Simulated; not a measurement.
# Cr3GeN: one candidate structure, part 2 of 2

Where does Cr3GeN go from the start given, structure reported for this formula (P-42_1m, No. 113)?

DFT PBE, scalar-relativistic, plane waves, PAW. Earlier steps stand in the parts before.

## Step 3: Relaxing cell and atoms

Input file input.yaml:

```yaml
crystal:
  lattice:
    - [5.375, 0.0, 0.0]
    - [0.0, 5.375, 0.0]
    - [0.0, 0.0, 4.012]
  atoms:
    - { symbol: Cr, position: [0.2041, 0.7041, 0.0655], spin: -1.05 }
    - { symbol: Cr, position: [0.7041, 0.7959, 0.9345], spin: -1.05 }
    - { symbol: Cr, position: [0.7959, 0.2959, 0.0655], spin: -1.05 }
    - { symbol: Cr, position: [0.2959, 0.2041, 0.9345], spin: -1.05 }
    - { symbol: Cr, position: [0.0, 0.0, 0.5], spin: 1.5 }
    - { symbol: Cr, position: [0.5, 0.5, 0.5], spin: 1.5 }
    - { symbol: Ge, position: [0.0, 0.5, 0.548] }
    - { symbol: Ge, position: [0.5, 0.0, 0.452] }
    - { symbol: "N", position: [0.0, 0.0, 0.0] }
    - { symbol: "N", position: [0.5, 0.5, 0.0] }
basis:
  ecutwfc: 420
kpoints:
  mp_grid: { grid: [8, 8, 10] }
hamiltonian:
  xc: pbe
scf:
  occupations: { method: gaussian, width: 0.1 }
output:
  forces: true
  stress: true
  eigenvalues: true
  populations: true
magnetization:
  spin_polarized: true
relax:
  adjacent_minimum: "off"
  f_tol: 0.01
  max_steps: 80
  cell: { stress_tol: 0.05 }
```

Launch:

```
dft run input.yaml --threads 1 --pin off --max-ram 2560MiB --backend cpu --events-out ev --progress --plain --runs-dir out
```

Log:

```text
Warning: RAYON_NUM_THREADS=1 ignored (pool sized by the plan → 1); use --threads N
Engine: dft, x86_64-unknown-linux-gnu
Pseudopotentials: kind: paw
Pseudopotential: Cr, paw, valence charge 14, recommended cutoff 420 eV (normal), Cr.paw
Pseudopotential: Ge, paw, valence charge 14, recommended cutoff 420 eV (normal), Ge.paw
Pseudopotential: N, paw, valence charge 5, recommended cutoff 420 eV (normal), N.paw
Functional definition: PBE
  parameter kappa = 0.804
  parameter beta = 0.06672455060314922
  exchange = pbe_x(kappa = kappa, mu = beta*pi^2/3)
  correlation = pbe_c(beta = beta)
Crystal: 10 atoms, lattice volume = 115.909 Å³
Basis set: ecut = 420 eV, 2229 PW (Γ), exchange–correlation on 72×72×54 points (8 copies of the dense FFT grid, shifted against one another)
Bands: 78, of which v1, the nominal top of the filled ones, is band 61 counted from 1 (60 counted from 0)
Symmetry: 8 space group operations
Space group: P-421m (ITA 113), of the structure as read, at distance tolerance 4.9e-5 Å
Magnetic group: BNS 113.267 (UNI 927), of the structure as read, at distance tolerance 4.9e-5 Å
k-points: 90 of 640 (time reversal used)
Non-local potential: Cr, projectors of the file, l = 0: 3, l = 1: 2, l = 2: 3, l = 3: 1
Non-local potential: Ge, projectors of the file, l = 0: 2, l = 1: 2, l = 2: 3, l = 3: 1
Non-local potential: N, projectors of the file, l = 0: 2, l = 1: 2, l = 2: 1
PAW form: soft (Blöchl's): semilocal exchange-correlation on the pseudo side does not see the compensation charge
PAW one-centre angular grid: Cr, 590 points (default); XC on 64 Gauss nodes
PAW one-centre angular grid: Ge, 590 points (default); XC on 64 Gauss nodes
PAW one-centre angular grid: N, 110 points (default); XC on 64 Gauss nodes
Initial density: superposition of atomic densities (chi_scale 0.1, normalization cell, long waves kept (reshape's long-wave potential 0.02 eV rms))
Starting moments: Σ|m| = 7.2 μB on 6 of 10 sites
Initial wavefunctions: pseudopotential atomic-orbital guess
Functional: x = pbe(κ = 0.804, μ = 0.2195149727645171), c = pbe(β = 0.06672455060314922)
SCF iter   1: F=—  HF=-29636.999693 eV  |F-HF|=—  |Δ(HF+E_count)|=         —  Δρ=8.41e-2 (↑8.06e-2 ↓8.41e-2)  dr2=3.31e1  dr2_m=1.52e-1  M=-0.931 μB ∫|m|=5.896 μB  β_m=0.30  ethr=3.10e-3  ⟨swp⟩=5.7  Hψ=44017  notcnv=0
Mixer restart at iter 1: flushing history
preconditioner: auto → Kerker (q_TF=auto, 2.752 Å⁻¹)  [metal: Δε(μ)=0.003 eV  Ē_g=12.907 eV  σ=0.100 eV  W_gap=0.02  n_scr=38 (ndim 8)  ℏωp=29.7 eV  f_vac=0.000  D(μ)=6.00/eV (n_scr^D=62)]
spin=Collinear: Kerker preconditioning applied to the charge; magnetization (m = ρ↑ − ρ↓) channel mixes plain (no charge-response kernel on spin).
SCF iter   2: F=—  HF=-29629.507495 eV  |F-HF|=—  |Δ(HF+E_count)|=    7.49e0  Δρ=3.78e-2 (↑3.77e-2 ↓3.78e-2)  dr2=7.68e0  dr2_m=6.06e-2  M=-0.974 μB ∫|m|=6.135 μB  β_m=0.40  ethr=3.10e-3  ⟨swp⟩=2.5  Hψ=27834  notcnv=0  defer=1536
SCF iter   3: F=—  HF=-29626.848736 eV  |F-HF|=—  |Δ(HF+E_count)|=    2.66e0  Δρ=1.56e-2 (↑1.47e-2 ↓1.56e-2)  dr2=7.53e-1  dr2_m=3.37e-2  M=-1.021 μB ∫|m|=6.335 μB  β_m=0.68  ethr=3.10e-3  ⟨swp⟩=2.1  Hψ=20223  notcnv=0  defer=1478
SCF iter   4: F=—  HF=-29626.919885 eV  |F-HF|=—  |Δ(HF+E_count)|=   7.11e-2  Δρ=4.15e-3 (↑3.54e-3 ↓4.15e-3)  dr2=3.33e-2  dr2_m=6.24e-3  M=-1.089 μB ∫|m|=6.553 μB  β_m=0.84  ethr=6.17e-4  ⟨swp⟩=2.1  Hψ=20460  notcnv=0  defer=1470
SCF iter   5: F=—  HF=-29627.008034 eV  |F-HF|=—  |Δ(HF+E_count)|=         —  Δρ=1.35e-2 (↑1.09e-2 ↓1.35e-2)  dr2=3.00e-2  dr2_m=1.51e-1  M=-1.302 μB ∫|m|=7.547 μB  β_m=0.84  ethr=2.73e-5  ⟨swp⟩=2.0  Hψ=23544  notcnv=0  defer=1458
Mixer restart at iter 5: flushing history
SCF iter   6: F=—  HF=-29626.990333 eV  |F-HF|=—  |Δ(HF+E_count)|=   1.77e-2  Δρ=6.73e-3 (↑6.73e-3 ↓4.36e-3)  dr2=1.82e-2  dr2_m=2.83e-2  M=-1.294 μB ∫|m|=7.823 μB  β_m=0.92  ethr=2.46e-5  ⟨swp⟩=2.0  Hψ=26556  notcnv=0  defer=1457
SCF iter   7: F=—  HF=-29626.997027 eV  |F-HF|=—  |Δ(HF+E_count)|=   6.69e-3  Δρ=7.20e-3 (↑3.72e-3 ↓7.20e-3)  dr2=2.68e-2  dr2_m=2.71e-2  M=-1.379 μB ∫|m|=8.190 μB  β_m=0.96  ethr=1.49e-5  ⟨swp⟩=2.0  Hψ=27141  notcnv=0  defer=1460
SCF iter   8: F=—  HF=-29626.988160 eV  |F-HF|=—  |Δ(HF+E_count)|=   8.87e-3  Δρ=8.91e-4 (↑8.91e-4 ↓5.71e-4)  dr2=1.55e-3  dr2_m=1.78e-4  M=-1.368 μB ∫|m|=8.461 μB  β_m=0.77  ethr=1.49e-5  ⟨swp⟩=2.0  Hψ=25927  notcnv=0  defer=1462
SCF iter   9: F=—  HF=-29626.987507 eV  |F-HF|=—  |Δ(HF+E_count)|=   6.53e-4  Δρ=2.37e-4 (↑2.37e-4 ↓1.78e-4)  dr2=1.48e-4  dr2_m=2.03e-5  M=-1.379 μB ∫|m|=8.472 μB  β_m=0.84  ethr=1.27e-6  ⟨swp⟩=2.0  Hψ=23922  notcnv=0  defer=1458
SCF iter  10: F=—  HF=-29626.987496 eV  |F-HF|=—  |Δ(HF+E_count)|=   1.16e-5  Δρ=1.73e-4 (↑1.73e-4 ↓1.11e-4)  dr2=4.16e-5  dr2_m=1.00e-5  M=-1.375 μB ∫|m|=8.470 μB  β_m=0.78  ethr=1.21e-7  ⟨swp⟩=2.0  Hψ=22947  notcnv=0  defer=1458
SCF iter  11: F=—  HF=-29626.987885 eV  |F-HF|=—  |Δ(HF+E_count)|=   3.89e-4  Δρ=5.43e-5 (↑3.28e-5 ↓5.43e-5)  dr2=7.45e-6  dr2_m=8.03e-7  M=-1.376 μB ∫|m|=8.471 μB  β_m=0.81  ethr=3.41e-8  ⟨swp⟩=2.0  Hψ=22906  notcnv=0  defer=1458
SCF iter  12: F=—  HF=-29626.987884 eV  |F-HF|=—  |Δ(HF+E_count)|=   1.19e-6  Δρ=4.07e-5 (↑4.07e-5 ↓1.04e-5)  dr2=2.59e-6  dr2_m=3.36e-7  M=-1.375 μB ∫|m|=8.474 μB  β_m=0.78  ethr=6.11e-9  ⟨swp⟩=2.0  Hψ=20745  notcnv=0  defer=1458
SCF iter  13: F=—  HF=-29626.987884 eV  |F-HF|=—  |Δ(HF+E_count)|=   3.80e-7  Δρ=1.82e-5 (↑1.42e-5 ↓1.82e-5)  dr2=1.15e-6  dr2_m=5.36e-8  M=-1.375 μB ∫|m|=8.474 μB  β_m=0.89  ethr=2.12e-9  ⟨swp⟩=2.0  Hψ=16987  notcnv=0  defer=1458
SCF iter  14: F=—  HF=-29626.987884 eV  |F-HF|=—  |Δ(HF+E_count)|=   1.48e-7  Δρ=6.87e-6 (↑6.87e-6 ↓5.97e-6)  dr2=1.96e-7  dr2_m=1.07e-8  M=-1.375 μB ∫|m|=8.474 μB  β_m=0.92  ethr=9.43e-10  ⟨swp⟩=2.0  Hψ=16729  notcnv=0  defer=1458
SCF iter  15: F=—  HF=-29626.987884 eV  |F-HF|=—  |Δ(HF+E_count)|=   1.53e-8  Δρ=2.86e-6 (↑1.15e-6 ↓2.86e-6)  dr2=1.75e-8  dr2_m=9.93e-10  M=-1.375 μB ∫|m|=8.474 μB  β_m=0.93  ethr=1.61e-10  ⟨swp⟩=2.0  Hψ=18376  notcnv=0  defer=1458
SCF iter  16: F=-29626.987884 eV  HF=-29626.987884 eV  |F-HF|=3.09e-8  |Δ(HF+E_count)|=   2.47e-9  Δρ=2.86e-6 (↑2.86e-6 ↓1.72e-6)  dr2=3.25e-8  dr2_m=3.96e-10  M=-1.375 μB ∫|m|=8.474 μB  ethr=1.44e-11  ⟨swp⟩=7.3  Hψ=55625  notcnv=0
SCF 1 converged in 16 iterations: F = -29626.987884 eV  dr2 = 3.25e-8
relax step   1: F+E_penalty+E_count = -29626.98788444 eV  Δ(F+E_penalty+E_count) = +0.000e0 eV  max|allowed force component| = 1.902e-1 eV/Å  Δτ_max = 0.0000 Å  P = -3.579 GPa  Ω = 115.909 Å³  (16 SCF iters, dr2 threshold 1.00e-7 eV, accepted)
[... from here on, the SCF cycles and remarks between the steps are left out ...]
relax step   2: F+E_penalty+E_count = -29627.02398236 eV  Δ(F+E_penalty+E_count) = -3.610e-2 eV  max|allowed force component| = 3.359e-2 eV/Å  Δτ_max = 0.0192 Å  P = -1.405 GPa  Ω = 114.374 Å³  energy of the carried Pulay correction = +2.241e-3 eV  (10 SCF iters, dr2 threshold 1.00e-6 eV, accepted)
relax step   3: F+E_penalty+E_count = -29627.03375809 eV  Δ(F+E_penalty+E_count) = -9.776e-3 eV  max|allowed force component| = 9.650e-3 eV/Å  Δτ_max = 0.0161 Å  P = +0.375 GPa  Ω = 113.221 Å³  energy of the carried Pulay correction = +3.944e-3 eV  (10 SCF iters, dr2 threshold 1.00e-6 eV, accepted)
relax step   4: F+E_penalty+E_count = -29627.03387304 eV  Δ(F+E_penalty+E_count) = -1.149e-4 eV  max|allowed force component| = 7.708e-3 eV/Å  Δτ_max = 0.0025 Å  P = +0.096 GPa  Ω = 113.391 Å³  energy of the carried Pulay correction = +3.692e-3 eV  (7 SCF iters, dr2 threshold 5.66e-7 eV, accepted)
relax step   5: F+E_penalty+E_count = -29627.03380233 eV  Δ(F+E_penalty+E_count) = +7.070e-5 eV  max|allowed force component| = 1.271e-2 eV/Å  Δτ_max = 0.0039 Å  P = -0.007 GPa  Ω = 113.446 Å³  energy of the carried Pulay correction = +3.611e-3 eV  (8 SCF iters, dr2 threshold 5.83e-8 eV, accepted)
relax step   6: F+E_penalty+E_count = -29627.03385791 eV  Δ(F+E_penalty+E_count) = -5.558e-5 eV  max|allowed force component| = 8.618e-4 eV/Å  Δτ_max = 0.0019 Å  P = -0.000 GPa  Ω = 113.448 Å³  energy of the carried Pulay correction = +3.608e-3 eV  (9 SCF iters, dr2 threshold 2.11e-8 eV, accepted)
relax step   7: F+E_penalty+E_count = -29627.03066819 eV  Δ(F+E_penalty+E_count) = +3.190e-3 eV  max|allowed force component| = 9.284e-4 eV/Å  Δτ_max = 0.0000 Å  P = -0.037 GPa  Ω = 113.448 Å³  stress off target by 4.58e-2 GPa  SCF on the basis re-selected at this cell (its energy is not comparable with the rows above)  (13 SCF iters)
basis re-selected at this cell: Δ(F+E_penalty+E_count) = +3.190e-3 eV, ΔP = -0.037 GPa vs the last step (what re-selecting the basis moved, of the pressure what is left beyond the Pulay correction that the steps carried, after the strain that the cell walked since its last selection, with what the two solves' SCF thresholds leave and, on support functions, any second-order correction that the steps lacked; it is no measure of the basis error at this ecutwfc). This SCF's stress stands 4.58e-2 GPa from its target on what of the cell is left free (relax.cell.stress_tol is 5.00e-2 GPa) and its largest allowed force component is 9.28e-4 eV/Å (relax.f_tol is 1.00e-2 eV/Å): within both
SCF converged after 13 iterations
Magnetization: -1.1912 μB (60.4044 up, 61.5956 down)
Absolute magnetization: 7.6211 μB (∫|ρ↑−ρ↓|, with the PAW one-centre terms)
Spin contamination: 2.0489 ħ² per cell (⟨S²⟩ above its minimum at these occupations)
Per-site moments (μB) at R_I (Å): [(-0.8602894481095166, 0.7984786993150744), (-0.8602894481095176, 0.7984786993150745), (-0.8602894481095169, 0.7984786993150745), (-0.8602894481095166, 0.7984786993150745), (1.2508710745059357, 0.8285368871688435), (1.2508710745059362, 0.8285368871688435), (0.010027122026444676, 1.0178682980403235), (0.01002712202644436, 1.017868298040323), (0.015812855447826416, 0.7984786993150745), (0.015812855447825992, 0.7984786993150744)]
Free energy (F): -29627.030668 eV
Harris-Foulkes:  -29627.030668 eV  (|F-HF|=3.64e-11)
Internal energy: -29626.998647 eV  (E = F + TS)
E sigma→0 (E₀):  -29627.014657 eV
Entropy (-TS):   -0.032022 eV (-3.202 meV/atom)
Fermi energy:    17.244635 eV
--- Per-component energies (eV) ---
  E_band       = -1049.212654
  E_kinetic    = 2557.560923
  E_local      = -11857.152937  (includes V_loc(G=0)·N_el)
  E_nonlocal   = 1410.519703
  E_hartree    = 5155.366414
  E_xc         = -1113.376849
  E_vxc        = -1356.916543  (∫ρ·V_xc dr)
  E_paw        = -11473.071472  (= ΣΔE_a)
  E_vpaw       = -2113.959768  (= ΣTr[D̂ρ^β])
  E_aug_tail   = 0.003179  (compensation charges beyond the density's cutoff)
  E_ewald      = -14306.847608
  E_smearing   = -0.032022  (= −TS)
  E_closure    = -0.000000  (closes the sum)
  Σ components = -29627.030668   (vs F -29627.030668, Δ=0.00e0)
--- Forces (eV/Å), atoms counted from 1 ---
  atom   1  Cr    -0.00022414    -0.00022414    -0.00071753
  atom   2  Cr    -0.00022414     0.00022414     0.00071753
  atom   3  Cr     0.00022414     0.00022414    -0.00071753
  atom   4  Cr     0.00022414    -0.00022414     0.00071753
  atom   5  Cr    -0.00000000    -0.00000000    -0.00000000
  atom   6  Cr    -0.00000000     0.00000000     0.00000000
  atom   7  Ge     0.00000000     0.00000000     0.00092843
  atom   8  Ge     0.00000000    -0.00000000    -0.00092843
  atom   9  N     -0.00000000    -0.00000000     0.00000000
  atom  10  N     -0.00000000     0.00000000    -0.00000000
  max |Σ_I F_I| component: 1.79e-17 eV/Å
--- Stress (GPa, compression-positive) ---
       -0.045774       0.000000       0.000000
        0.000000      -0.045774       0.000000
        0.000000       0.000000      -0.020074
  P = ⅓ Tr σ = -0.0372 GPa (-0.372 kbar)
--- Band table (eV; the first three rows and the last of 180) ---
  k-point 0 ↑: bands = ["-55.1933", "-55.1911", "-53.9764", "-53.9476", "-53.9476", "-53.9258", "-26.6039", "-26.6039", "-26.5954", "-26.5954", "-26.5794", "-26.5769", "-25.8267", "-25.6798", "-25.6798", "-25.5099", "-25.4983", "-25.3086", "-25.3086", "-25.2767", "-25.0621", "-25.0552", "-25.0552", "-25.0532", "-7.2080", "-7.2050", "-7.2007", "-7.1992", "-7.1842", "-7.1842", "-7.1764", "-7.1764", "-7.1577", "-7.1539", "0.1256", "1.2655", "6.5791", "8.1718", "9.8001", "9.8001", "11.6910", "11.9237", "12.0116", "12.0116", "13.4041", "13.4041", "14.0228", "14.3870", "14.6424", "14.6424", "14.9803", "15.1673", "15.4177", "15.4177", "15.4537", "15.9714", "15.9714", "16.4490", "16.7048", "16.8172", "16.9393", "17.5207", "17.5239", "17.5321", "17.5321", "18.1308", "18.5025", "18.5077", "18.5077", "18.9808", "19.2378", "19.6997", "19.7395", "19.7395", "19.9041", "19.9041", "20.0165", "21.7405"]
[... 3 lines left out ...]
--- Relaxed structure (6 steps of the walk, 6 accepted, 1 SCFs on fresh bases) ---
  F+E_penalty+E_count = -29627.03066819 eV   max|allowed force component| = 9.284e-4 eV/Å   (the final SCF, on the basis selected at the relaxed cell)
  cell:  # Å, volume = 113.4477 Å³
    - [5.314212564526003, 0.0, 0.0]
    - [0.0, 5.314212564526003, 6.634828304738449e-34]
    - [0.0, 4.952359285322912e-34, 4.017148543848938]
  atoms:
    - { symbol: Cr, position: [0.2000249085902453, 0.7000249085902451, 0.06852978086096935] }
    - { symbol: Cr, position: [0.7000249085902451, 0.7999750914097548, 0.9314702191390308] }
    - { symbol: Cr, position: [0.7999750914097548, 0.2999750914097547, 0.06852978086096935] }
    - { symbol: Cr, position: [0.2999750914097547, 0.2000249085902453, 0.9314702191390308] }
    - { symbol: Cr, position: [-2.0171203209033118e-21, -3.429104545535538e-20, 0.5] }
    - { symbol: Cr, position: [0.5, 0.5, 0.5] }
    - { symbol: Ge, position: [-2.0171203209032625e-21, 0.5, 0.555638445228794] }
    - { symbol: Ge, position: [0.5, -3.4291045455355446e-20, 0.4443615547712065] }
    - { symbol: N, position: [-2.0171203209032313e-21, -3.4291045455355495e-20, -5.404796473008498e-20] }
    - { symbol: N, position: [0.5, 0.5, -5.404796473008498e-20] }
--- Löwdin populations: 10 sites ---
  site symbol       q [e]    m [muB]
     0     Cr     13.6114    -1.1059
     1     Cr     13.6114    -1.1059
     2     Cr     13.6114    -1.1059
     3     Cr     13.6114    -1.1059
     4     Cr     13.5662     1.5769
     5     Cr     13.5662     1.5769
     6     Ge     14.3244     0.0237
     7     Ge     14.3244     0.0237
     8      N      5.6421     0.0232
     9      N      5.6421     0.0232
  spilling = 0.004008 (of n_electrons = 122.000000)
```

It took 18 min on 1 thread of Oxide Virtual Turin-like (Zen 5), shared host; peak memory 1.4 GiB.

The steps of the relaxation:

| step | E - E(step 1) (eV/cell) | largest force component (eV/Å) | pressure (GPa) | volume (Å³) |
| --- | --- | --- | --- | --- |
| 1 | 0.0000 | 0.1902 | -3.58 | 115.91 |
| 2 | -0.0361 | 0.0336 | -1.41 | 114.37 |
| 3 | -0.0459 | 0.0097 | 0.38 | 113.22 |
| 4 | -0.0460 | 0.0077 | 0.10 | 113.39 |
| 5 | -0.0459 | 0.0127 | -0.01 | 113.45 |
| 6 | -0.0460 | 0.0009 | 0.00 | 113.45 |
| 7 | -0.0428 | 0.0009 | -0.04 | 113.45 |

Step 1 is the start. Step 7 repeats the geometry before it on a plane-wave basis chosen anew for that cell, so its energy need not be comparable with the rows above.

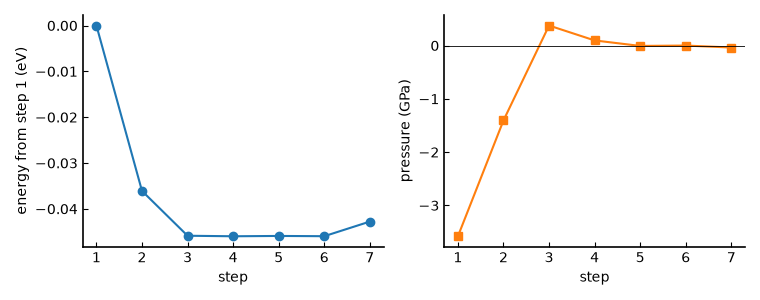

Energy and pressure along the relaxation.

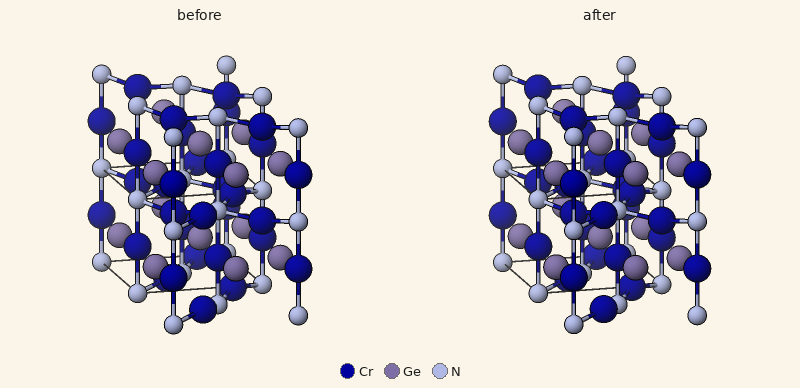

The structure before (left) and after (right) the relaxation, drawn at the same scale. The change is too small to see at this scale.

|  | before | after | change |
| --- | --- | --- | --- |
| a (Å) | 5.375 | 5.314 | -1.1 % |
| b (Å) | 5.375 | 5.314 | -1.1 % |
| c (Å) | 4.012 | 4.017 | +0.1 % |
| volume (Å³/atom) | 11.59 | 11.34 | -2.1 % |
| shortest distance (Å) | 1.950 | 1.936 | -0.7 % |
| space group (0.01 Å) | P-42_1m | P-42_1m | same |

Forces and stress were held to the start's 8 operations: a distortion of lower symmetry was not tested.

By site:

```
atom  moment in the atom's sphere (μB)  Löwdin electrons
 Cr1                             -0.86             13.61
 Cr2                             -0.86             13.61
 Cr3                             -0.86             13.61
 Cr4                             -0.86             13.61
 Cr5                              1.25             13.57
 Cr6                              1.25             13.57
 Ge7                              0.01             14.32
 Ge8                              0.01             14.32
  N9                              0.02              5.64
 N10                              0.02              5.64
```

The Löwdin counts miss 0.49 of the 122 electrons, which the atomic orbitals do not span, so they are no charges.

## Step 4: Results

The summary covers parts 1 to 2. Changes of volume or cell count from the first structure of part 1.

Formation energies count from the elements, computed with the same settings in runs not shown here.

```
                          quantity                                                                      value
                              cell  a = 5.314 Å, b = 5.314 Å, c = 4.017 Å, α = 90.00°, β = 90.00°, γ = 90.00°
                       space group                                                          P-42_1m (No. 113)
                            volume                                                              11.34 Å³/atom
                   gap on the mesh                                                               none (metal)
formation energy from the elements                                                             -0.253 eV/atom
                    largest moment                                                                    1.25 μB
```

The space group stayed P-42_1m, and from the first guess the volume went from 11.59 to 11.34 Å³/atom. With -0.25 eV/atom it lies under the elements, which doesn't yet make it stable against other compounds of them.
